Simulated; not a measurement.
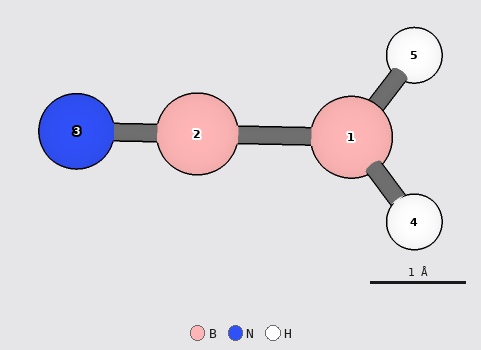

The input geometry (ball-and-stick view, seen at a tilt; atoms are numbered from 1 in the order of the input). Bond lengths as drawn: B–B 1.62 Å, B–H 1.21 Å and B–N 1.27 Å.

# Single-point calculation, with input and output: B2NH2 (charge −1)

B2NH2, charge −1, SMILES BB=[N-], computed with RKS PBE-D4/def2-TZVPPD.

The geometry is a minimum found at another level. The geometry comes from this level: PBE0-D4/def2-TZVPD.

The input:
```yaml
crystal:
  periodic: [false, false, false]
  atoms:
    - {symbol: B, position_ang: [-0.382026, 0.352592, -0.371720]}
    - {symbol: B, position_ang: [0.588294, -0.542991, 0.572460]}
    - {symbol: N, position_ang: [1.349448, -1.245480, 1.313053]}
    - {symbol: H, position_ang: [-0.977706, -0.098020, -1.325473]}
    - {symbol: H, position_ang: [-0.578000, 1.533900, -0.188310]}
basis:
  gaussian: {orbitals: "def2-TZVPPD.json"}
total_charge: -1
hamiltonian: {xc: pbe, dispersion: d4}
```

Run on 2 threads of Arm Neoverse V2, 23 GiB of memory available, shared host.

Launch command:
```bash
dft run in.yaml --threads 2 --pin off --events-out ev --progress --plain --max-ram 4352MiB
```

Output:
```
Functional definition: PBE
  name "PBE"
  cite "Perdew, Burke & Ernzerhof, Phys. Rev. Lett. 77, 3865 (1996) doi:10.1103/PhysRevLett.77.3865"
  parent pbe
  parameter kappa = 0.804
  parameter beta = 0.06672455060314922
  exchange = pbe_x(kappa = kappa, mu = beta*pi^2/3)
  correlation = pbe_c(beta = beta)
627 factors; their error is unknown
mean field evaluation 1: about -2868.6416 eV, gradient 3.2e1 eV
mean field evaluation 2: about -2776.5152 eV, gradient 1.3e2 eV
mean field evaluation 4: about -2870.9221 eV, gradient 1.0e1 eV
mean field evaluation 8: about -2871.4237 eV, gradient 6.5e-1 eV
mean field evaluation 16: about -2871.4153 eV, gradient 5.7e-5 eV
mean field -2871.41529693 eV, -105.5225658470 hartree, gradient 5.7e-5 eV, S^2 0.000000; 0 other end points of the search recorded, 0 dependent functions left out
reference -2871.41534719 eV, -105.5225676940 hartree; 10, 10 occupied and 135, 135 virtual orbitals, 627 factors
Total energy: -2871.49264434 eV, -105.5254083118 hartree
```

Key numbers:

| quantity | value |
| --- | --- |
| outcome | converged |
| total energy | −2871.4926 eV |
| mean-field energy | −2871.4153 eV |
| dispersion energy | −0.0773 eV |
| SCF solution under orbital rotations | stable |
| wall time | 1.1 s (CPU time 1.9 s) |
| peak memory | 0.11 GiB |
